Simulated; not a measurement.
# Charge state −2 of O_i (4-fold void) in LiTaO3 (R3c), part 2 of 2

One charge state (−2) of a self-interstitial in LiTaO3 (R3c), run in a cell of 80 host atoms with 1 O put in.

Plane-wave PAW DFT, PBEsol; relaxation and single points of a defect supercell at fixed charge in a uniform background.

So far: Starting point; Geometry, PBEsol.

## 2. Geometry, PBEsol (continued)

Level of this step: plane-wave PAW DFT, PBEsol; relaxation of all atoms of a defect supercell at fixed charge in a uniform background.

The steps of the relaxation:

```tsv
step	energy less that of the first step (eV)	largest force component (eV/Å)
1	0.0000	7.0422
2	-4.4035	2.7653
3	-5.7035	1.5717
4	-5.9170	0.5071
5	-6.1292	0.6338
6	-6.3571	0.9533
7	-6.5201	0.7312
8	-6.4591	0.6501
9	-6.6243	0.2097
10	-6.6282	0.2300
11	-6.6356	0.0817
12	-6.6296	0.1661
13	-6.6382	0.0374
14	-6.6385	0.0148
```

Relaxation steps 8, 12 were tried and not accepted.

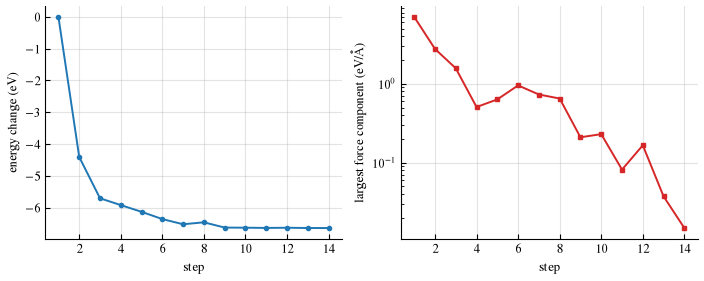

Energy and largest force along the relaxation.

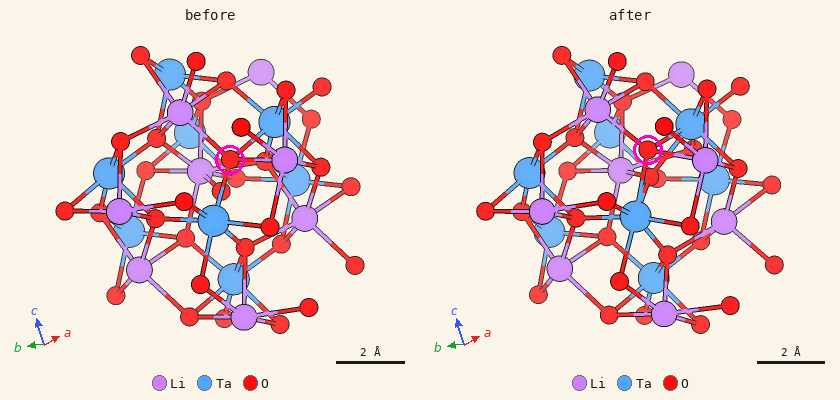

Before and after: the atoms that start within 5 Å of the centre. O10, which moves most, is ringed if it is among them.

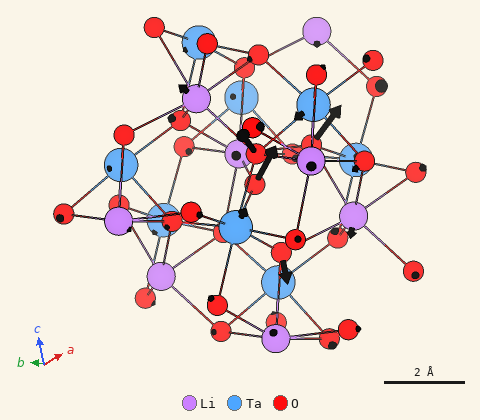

Displacements in the relaxation from the typed sites near the centre, exaggerated, the mean shift taken out; the longest in the cell stands for 0.57 Å.

The atoms that moved most (Å, from the sites as typed, ahead of the random displacement, the mean shift of all atoms taken out):

```tsv
atom	dx	dy	dz	length
O10	0.008	-0.457	-0.347	0.574
O81	0.356	-0.386	-0.122	0.538
O48	0.336	-0.132	0.350	0.503
O5	-0.017	0.214	-0.185	0.284
O50	0.024	0.101	0.174	0.203
Ta4	0.068	-0.032	0.121	0.142
Ta23	-0.112	0.010	-0.083	0.139
Li11	-0.065	-0.123	-0.006	0.139
```

The largest force component ends at 0.0148 eV/Å, within the tolerance of 0.02 eV/Å. The energy fell by 6.64 eV, counted from the randomly displaced start.

Neighbours of O81 at the end:

```tsv
atom	distance (Å)
O10	1.994
Ta4	2.013
Li2	2.018
Ta23	2.029
O48	2.211
O5	2.403
Li41	2.606
O16	2.639
O9	2.679
```

## 3. Single point on the relaxed structure

The relaxed structure is kept and the sampling changed to a 2×2×2 shifted mesh. This run also reports how far each state near the gap is spread, and the spin density at the nuclei.

The sampling is now a 2×2×2 shifted mesh.

Contents of qm2_M2.point/input.yaml:

```yaml
crystal:
  checkpoint: "../qm2_M2.relax.run"
  host: checkpoint
total_charge: -2
basis:
  ecutwfc: 420
  xc_grid: 2
hamiltonian:
  xc: pbesol
kpoints:
  mp_grid: { grid: [2, 2, 2], shift: [0.5, 0.5, 0.5] }
magnetization:
  spin_polarized: true
  initial_magnetization: 2
  spin_locking: { lock_magnetization: hard }
scf:
  occupations: { method: fermi_dirac, width: 0.01 }
  max_iter: 60
output:
  forces: true
  eigenvalues: true
  charged_corrections:
    epsilon: [5.06, 5.06, 5.17]
    static_epsilon: [42.66, 42.66, 37.55]
    defect_position: [0.37181, 0.285581, 0.319469]
  eigenstates: { localisation: true }
  populations: true
  efg: {}
checkpoint:
  read: "../qm2_M2.relax.run"
  write: "../qm2_M2.point.run"
  compress: false
  write_wavefunctions: false
  write_every: 100000
```

On the command line:

```sh
$ dft run input.yaml --threads 4 --pin off --max-ram 14131MiB --backend cpu --events-out ev --progress --plain --runs-dir out
```

Numbers of over 12 decimals in the logs are rounded to 6 here.

The log of the run:

```text
[...]
crystal.checkpoint: the structure is that of <dir>, a `relax` run, at its step 14: its result, under pbesol at a charge of -2 e; 81 atoms read, 0 with a starting moment; crystal.structure_sha256 for this input is
Ta: output.efg is read without spin–orbit coupling, which moves field gradients at and beside such atoms by some per cent and up to a factor of two; PAW files take it under magnetization.noncollinear and magnetization.spin_orbit
[...]
Crystal: 81 atoms, lattice volume = 840.170 Å³
Basis set: ecut = 420 eV, 16399 PW (Γ), exchange–correlation on 150×150×150 points (8 copies of the dense FFT grid, shifted against one another)
Bands: 358, of which v1, the nominal top of the filled ones, is band 276 counted from 1 (275 counted from 0)
Symmetry: 1 space group operations
[...]
k-points: 4 of 8 (time reversal used)
[...]
Stability of the state it starts from, as read at its close in the collinear treatment: not read negative (Ritz values of 1 − χ₀K, real part plus size of imaginary part, from 1.1 to 1.2, by its mixing steps under no symmetry); [...]
Starting moments: Σ|m| = 2 μB on 81 of 81 sites; this step starts from the density that it was given
[...]
iter 1 solved again at ethr=1.73e-5 eV; its pass at ethr=3.10e-3 eV (dr2=9.56e-2 eV) is discarded
SCF iter   1: F=—  HF=-187705.817817 eV  |F-HF|=—  |Δ(HF+E_count)|=         —  Δρ=2.34e-3 (↑2.34e-3 ↓3.64e-4)  dr2=9.52e-2  dr2_m=1.05e-2  M=2.000 μB ∫|m|=2.205 μB  β_m=0.30  ethr=1.73e-5  ⟨swp⟩=7.8  Hψ=15711  notcnv=0
[...]
spin=Collinear: Kerker preconditioning applied to the charge; magnetization (m = ρ↑ − ρ↓) channel mixes plain (no charge-response kernel on spin).
SCF iter   2: F=—  HF=-187705.814536 eV  |F-HF|=—  |Δ(HF+E_count)|=   3.28e-3  Δρ=1.71e-3 (↑1.71e-3 ↓2.48e-4)  dr2=6.24e-2  dr2_m=5.45e-3  M=2.000 μB ∫|m|=2.194 μB  β_m=0.65  ethr=1.73e-5  ⟨swp⟩=1.5  Hψ=3173  notcnv=0
[...]
SCF iter  13: F=-187705.803308 eV  HF=-187705.803308 eV  |F-HF|=3.51e-8  |Δ(HF+E_count)|=   8.09e-9  Δρ=8.78e-7 (↑8.78e-7 ↓7.90e-7)  dr2=4.32e-8  dr2_m=2.92e-10  M=2.000 μB ∫|m|=2.166 μB  ethr=1.75e-11  ⟨swp⟩=1.4  Hψ=6848  notcnv=0
SCF 1 converged in 13 iterations: F = -187705.803308 eV  dr2 = 4.32e-8
[...]
SCF converged after 13 iterations
[...]
an eigenvalue changed by more than its tolerance at an iteration that met the thresholds in force, so the SCF went on 1 time: the last check found none over its tolerance
Magnetization: 2.0000 μB (277.0000 up, 275.0000 down)
Absolute magnetization: 2.1681 μB (∫|ρ↑−ρ↓|, with the PAW one-centre terms)
[...]
Per-site moments (μB) at R_I (Å): [(4.75294745329873e-5, 0.830102), (0.00148501, 0.826885), (0.036712, 0.789003), [... 78 left out ...]
Free energy (F): -187705.803308 eV
[...]
Internal energy: -187705.798443 eV  (E = F + TS)
E sigma→0 (E₀):  -187705.800876 eV
Entropy (-TS):   -0.004865 eV (-0.060 meV/atom)
Fermi energy:    10.698593 (↑ 11.700118, ↓ 8.957706) eV
[...]
--- Forces (eV/Å), atoms counted from 1 ---
  atom   1  Li    -0.02611026     0.00092516     0.03024407
  atom   2  Li     0.04450618     0.01921947    -0.01986626
  [... 1 atom left out ...]
  atom   4  Ta     0.02352995     0.02874157    -0.13769962
  atom   5  O      0.00526785     0.05747617     0.03587958
  [... 3 atoms left out ...]
  atom   9  O     -0.08477521    -0.05899690     0.15556979
  atom  10  O     -0.01827813    -0.03010415     0.01352131
  [... 5 atoms left out ...]
  atom  16  O     -0.09497455    -0.05099781     0.01743339
  [... 6 atoms left out ...]
  atom  23  Ta     0.01728617     0.09654730    -0.12050478
  [... 3 atoms left out ...]
  atom  27  O     -0.10649192    -0.04702628     0.13908817
  [... 20 atoms left out ...]
  atom  48  O     -0.00384734     0.01048536     0.04943012
  [... 32 atoms left out ...]
  atom  81  O     -0.00606568    -0.01394332    -0.04176099
  max |Σ_I F_I| component: 2.33e-5 eV/Å
--- PAW observables at the nuclei: V_zz in 10²¹ V/m², potentials from the cell's mean, atoms counted from 1 ---
  [... 2 lines on atoms farther from the defect left out ...]
  atom   2  Li V_zz =    -0.033627   η = 0.8304   by run symmetry: allowed
            electrostatic potential = -173.627960 V   contact ρ = 92.932733 e/Å³   contact ρ_s (e/Å³): all electrons +0.004628, valence +0.004786
  [... 2 lines on atoms farther from the defect left out ...]
  atom   4  Ta V_zz =   +10.430085   η = 0.6557   by run symmetry: allowed
[...]
atom   5  O  V_zz =    -3.716903   η = 0.9870   by run symmetry: allowed
[...]
atom   9  O  V_zz =    -2.604067   η = 0.8283   by run symmetry: allowed
[...]
atom  10  O  V_zz =    +5.850413   η = 0.7857   by run symmetry: allowed
[...]
atom  16  O  V_zz =    +1.447550   η = 0.9872   by run symmetry: allowed
[...]
atom  23  Ta V_zz =    +7.125001   η = 0.2496   by run symmetry: allowed
[...]
atom  27  O  V_zz =    +1.652498   η = 0.7250   by run symmetry: allowed
[...]
atom  48  O  V_zz =    -2.444798   η = 0.8272   by run symmetry: allowed
[...]
atom  81  O  V_zz =    +7.565275   η = 0.6967   by run symmetry: allowed
[...]
F Makov-Payne    = n/a  (the rows are of the electrons' constant alone; dft place-levels tells what screens the charge)
[...]
--- Band table (eV; the first three rows and the last of 8) ---
[...]
[... further k-points left out ...]
--- Löwdin populations: 81 sites ---
  site symbol       q [e]    m [muB]
     0     Li      2.2851     0.0000
     1     Li      2.2900     0.0002
  [... 1 atom left out ...]
     3     Ta     11.3571     0.0177
     4      O      6.7742     0.0149
  [... 3 atoms left out ...]
     8      O      6.7474    -0.0006
     9      O      6.6464     0.4266
  [... 5 atoms left out ...]
    15      O      6.7282    -0.0027
  [... 6 atoms left out ...]
    22     Ta     11.3824     0.0412
  [... 3 atoms left out ...]
    26      O      6.7459     0.0027
  [... 20 atoms left out ...]
    47      O      6.6506     0.0467
  [... 32 atoms left out ...]
    80      O      6.5392     0.4740
  spilling = 0.005402 (of n_electrons = 552.000000)
```

Elapsed: 5.9 min, on 4 threads of Arm Neoverse V1, shared host; peak memory 5.9 GiB.

Under PBEsol at a 2×2×2 shifted mesh the largest force component on this structure is 0.21 eV/Å, so it isn't at rest in these settings.

From eigenstates.tsv, first k-point; energies on the run's zero. The participation number counts the atoms that a state is spread over, of 81; bands count from 0.

```tsv
spin	band	energy (eV)	occupation	participation	largest share on	share
down	269	7.694	1.00	33.8	O76	0.07
down	270	7.742	1.00	16.8	O76	0.17
down	271	7.770	1.00	40.5	O80	0.06
down	272	7.800	1.00	30.0	O8	0.09
down	273	8.027	1.00	8.9	O81	0.22
down	274	8.223	1.00	6.6	O48	0.34
down	275	9.702	0.00	3.5	O81	0.40
down	276	11.587	0.00	17.1	Ta54	0.09
down	277	11.732	0.00	31.0	Ta23	0.06
down	278	11.771	0.00	24.7	Ta64	0.07
down	279	11.806	0.00	25.0	Ta24	0.09
up	273	7.899	1.00	12.8	O5	0.19
up	274	8.010	1.00	10.9	O48	0.21
up	275	8.630	1.00	5.4	O81	0.31
up	276	11.467	1.00	16.8	Ta54	0.09
up	277	11.675	0.93	29.9	Ta64	0.07
up	278	11.707	0.32	24.6	Ta64	0.08
up	279	11.766	0.00	24.2	Ta24	0.09
up	280	11.878	0.00	32.1	Ta3	0.06
up	281	12.040	0.00	26.3	Ta44	0.08
up	282	12.195	0.00	34.8	Ta4	0.08
up	283	12.236	0.00	35.4	Ta73	0.07
```

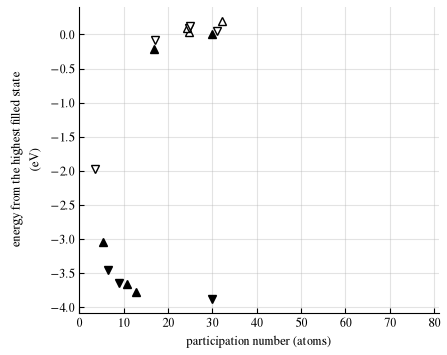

States next to the filling edge at the first k-point: energy against spread. Filled marks are occupied, open marks empty; triangles up and down are the spins.

Valence electrons by atom (Löwdin), nearest atoms first, with the excess over far atoms of the same element, which can also hold differences between inequivalent host sites (the log counts sites from 0):

```tsv
atom	distance from the centre (Å)	electrons	excess
O81	0.54	6.539	-0.211
Li2	1.77	2.290	0.006
Ta4	2.01	11.357	-0.030
O5	2.15	6.774	0.024
O48	2.38	6.651	-0.100
O9	2.42	6.747	-0.003
O27	2.42	6.746	-0.004
O10	2.42	6.646	-0.104
```

The largest moments in the atoms' spheres: O81 0.42, O10 0.37, Ta64 0.05, O48 0.05, Ta14 0.04, Ta33 0.04 μB.

Isotropic hyperfine couplings from the contact spin densities (Fermi contact term with core polarisation, no dipolar part), the largest:

```tsv
atom	isotope	distance from the centre (Å)	contact spin density (e/Å³)	A (MHz)
Ta4	181Ta	2.01	-1.11	-44.5
Ta23	181Ta	2.54	-0.989	-39.7
Ta64	181Ta	5.11	-0.455	-18.3
Ta14	181Ta	3.94	-0.454	-18.2
Ta43	181Ta	3.42	-0.425	-17.1
Ta33	181Ta	5.10	-0.416	-16.7
Ta3	181Ta	4.78	-0.394	-15.8
Ta54	181Ta	5.33	-0.354	-14.2
Ta73	181Ta	5.50	-0.354	-14.2
Ta24	181Ta	4.18	-0.346	-13.9
```

From the caveats of place-levels on the PBEsol run of this state at a 2×2×2 shifted mesh, each cut to its opening words:

- charge −2 (2 μB): it parts from the run at its places by a charge that spreads by about 1.9 Å along one vector (1.5 Å or more is wide), by the spins about the atoms, where the [...]
- charge −2 (2 μB): its alignment with the host at atomic sites is doubtful: the mean over the far sites moves by -0.0625 eV from their farther parts to their nearer, more than [...]
- charge −2 (2 μB): the host's ions (past the first shell or, of a walk that freed a part, those that it held) aren't shown at rest: they stand up to 0.190 Å off their sites, 0.34 [...]
- charge −2 (2 μB): its sublattices stand up to 0.0530 Å off the host's, which by the two runs' forces adds about -0.06 eV to its energy against the host's, and moves the band [...]
- charge −2 (2 μB): its displacements don't fall off away from the defect: farther atoms stand 0.044 Å off the host's places
- charge −2 (2 μB): its moments are held at its close (magnetization.spin_locking), by a field of 1.002 eV a Bohr magneton, and its energy and levels are of the state that this [...]

## 4. What came out

- charge: −2
- total moment: 2.00 μB, locked in the input
- energy over the lowest state of this charge, uncorrected: 2.55 eV
- energy gained in the first finished relaxation of this state as set up: 6.64 eV, from the start as set up
- largest displacement from the places given at the start: 0.57 Å
- neighbours of O81: O 1.99, Ta 2.01, Li 2.02, Ta 2.03, O 2.21, O 2.40 Å
- correction by place-levels, image charge and alignment (PBEsol): -0.16 eV
- states at the filling edge: filled in part
- largest moment in an atom's sphere: 0.42 μB on O81

What this shows: At charge −2 the cell relaxes by 6.64 eV from its start (a figure that depends in part on that start) in its first finished relaxation; after the last one (PBEsol) atoms stand up to 0.57 Å from the places given at the start. place-levels (PBEsol) holds charge −2 at 0 μB (lowest) and 2 μB (2.51 eV over the lowest), and puts (−1/−2) at 1.42 eV (no change of the lowest state) above the valence top, with a gap of 3.85 eV. Another run of this charge, with another spin or start, lies 2.55 eV lower under PBEsol at a 2×2×2 shifted mesh, so this is not the ground state. The energy fell by 6.639 eV from the randomly displaced start; against the sites as typed, O10 ends farthest off, by 0.57 Å, once the mean shift is taken out. Under PBEsol at a 2×2×2 shifted mesh, some levels at the filling edge are filled in part, under a smearing of 0.01 eV. Keep in mind: PBEsol makes the gap too small and tends to spread out bound carriers; spin–orbit coupling, which can matter with heavy atoms, is left out; force components of up to 0.21 eV/Å remain in a run at the final settings.

[Logs are printed without paths, hosts, clocks, repeated set-up lines and the standing remarks that a program may print on its own settings, such as how far it seeks lower states.]

[Hosts, paths, dates, database ids (printed as entryN), source tags and the programs' standing remarks are cut or masked in the printed files.]

[A defect's name tells the site on which it was built; relaxed atoms can leave that site.]

[For some hosts the program warned that the k-mesh of the response run may be too coarse for force constants and the static dielectric constant; such warnings are not shown here.]
